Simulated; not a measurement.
# Valence spectra of 1T-MoS₂ monolayer from ultraviolet to X-rays

1T-MoS₂ monolayer, a = 3.171 Å in the plane. Calculated with the PBEsol functional (a plane-wave cutoff of 420 eV and 24 × 24 × 1 k-points). Each shell's density of states is weighted with its atomic cross section and its angular factor (linearly polarised light, analyser at 0°) and broadened (Gaussian of 0.2 eV, Lorentzian of 0.2 eV growing by 0.03 eV per eV of depth). Atoms further below the surface count less.

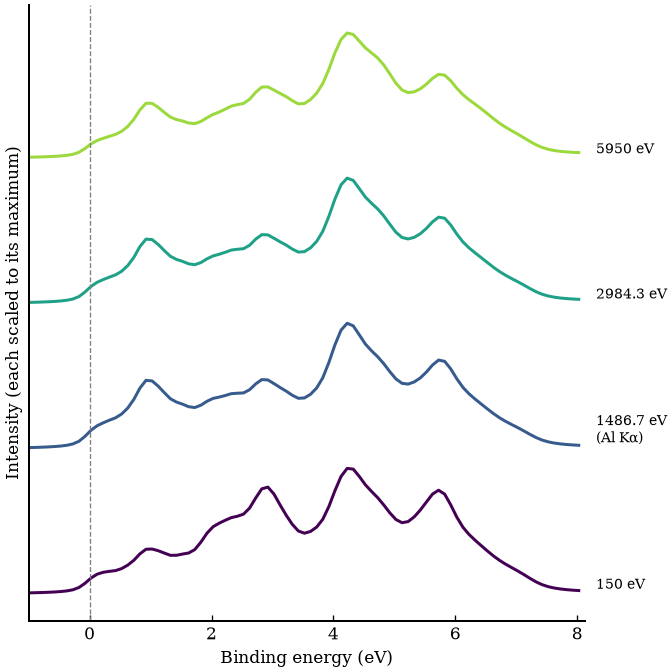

Shares of the plotted intensity:

```
    photon energy  S 3p (%)  Mo 4d (%)  S 3s (%)
           150 eV        84         11         5
1486.7 eV (Al Kα)        31         59         9
        2984.3 eV        26         55        16
          5950 eV        21         43        30
```

The strongest peak in the plot stays near 4.2 eV at every photon energy. Mo 4d gives 11 % of the plotted intensity at 150 eV and 43 % at 5950 eV. Another strong line lies outside the plot: S 3s at 13.4 eV.

The levels are Kohn–Sham ones, so measured peaks can lie elsewhere, and satellites and background are missing. This form is metastable: the sheets' stable form is the 1H one, and the 1T form distorts in a doubled cell.

Cost of the run (SCF, bands and DOS, PBEsol, MoS2, 3 atoms, k-mesh 24×24×1, cutoff 420 eV): 3.4 s of wall time on 8 threads of Arm Neoverse V1, shared host.
